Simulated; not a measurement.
## C (Diamond): electron mobility, SERTA against temperature, fitted and tested on a withheld row

System: C (Diamond), 2 C in the cell, space group Fd-3m. Cell as run: a = 2.471, b = 2.471, c = 2.471 Å, angles 60.0, 60.0, 60.0°, 2 atoms. From the study “C (Diamond): phonon-limited electron mobility”.

Method: DFT r2SCAN, scalar-relativistic, plane waves, PAW. Settings shared by all rows: cutoff 500 eV, 8×8×8 k-mesh, fixed occupations, mobility mesh 32, 2×2×2 supercell. Impurities, carrier–carrier scattering and the bands' shift with temperature are left out. Semilocal functionals usually give gaps that are too small, and light masses that are too light along with them. The cell is held at the given size, where this functional leaves a pressure of 28.2 GPa; gaps, masses and elastic constants belong to that cell. Without spin–orbit coupling the valence top is threefold; the coupling would split off one band and change the heavy-hole masses.

Results; the value marked ? is withheld:

```tsv
temperature (K)	electron mobility, SERTA (cm²/Vs)
150	8966
200	4918
300	?
400	1050
500	596
```

Fit the rows given and predict the electron mobility, SERTA at temperature = 300 K.

**Law.** Phonon-limited mobilities often follow a power of the temperature over a limited range, a straight line of ln μ against ln T. Only rows from 200 K up are used. In symbols, ln μ = c0 + c1 ln T, with electron mobility, SERTA in cm²/Vs.

**Fit.** Least squares on 3 rows: the means are 5.8348 for ln T and 7.28247 for ln μ; the sums about the means are Sxx = 0.456635 and Sxy = -1.04354. So c1 = Sxy/Sxx = -2.2853 and c0 = 7.28247 − c1 × 5.8348 = 20.617.

```tsv
temperature (K)	ln T	ln μ	computed	fit	computed − fit
200	5.2983	8.5007	4918	4958.2	-40.2
400	5.9915	6.9565	1050	1017.0	33.0
500	6.2146	6.3902	596	610.8	-14.8
```

The exponent is c1 = -2.29, so μ goes as T^-2.3 over this range.

**Prediction.** At temperature = 300 K, ln T = 5.7038, the fit gives ln μ = 7.5821, so the law predicts 1962.8 cm²/Vs. The computed value is 2074 cm²/Vs, 111.2 above the prediction (5.7 % of it). The row lies between fitted rows, so this is an interpolation.

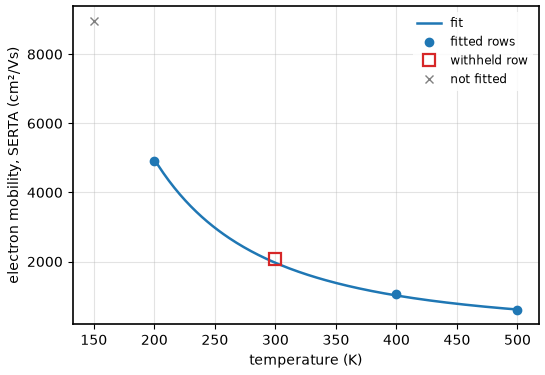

The rows, the fitted law and the withheld row.

Measured cost: 6.5 s on 1 × NVIDIA GB200 with 16 threads of Arm Neoverse V2, shared host (finite-displacement phonons and carrier mobility, r2SCAN, C, 2 atoms in the unit cell, k-mesh 8×8×8, cutoff 500 eV, supercell 2×2×2).

[Launcher and loader lines and one remark on files are left out of these logs.]

[Logs are printed without paths, hosts, clocks, repeated set-up lines and the standing remarks that a program may print on its own settings, such as how far it seeks lower states.]

[Hosts, paths, dates, database ids (printed as entryN), source tags and the programs' standing remarks are cut or masked in the printed files.]
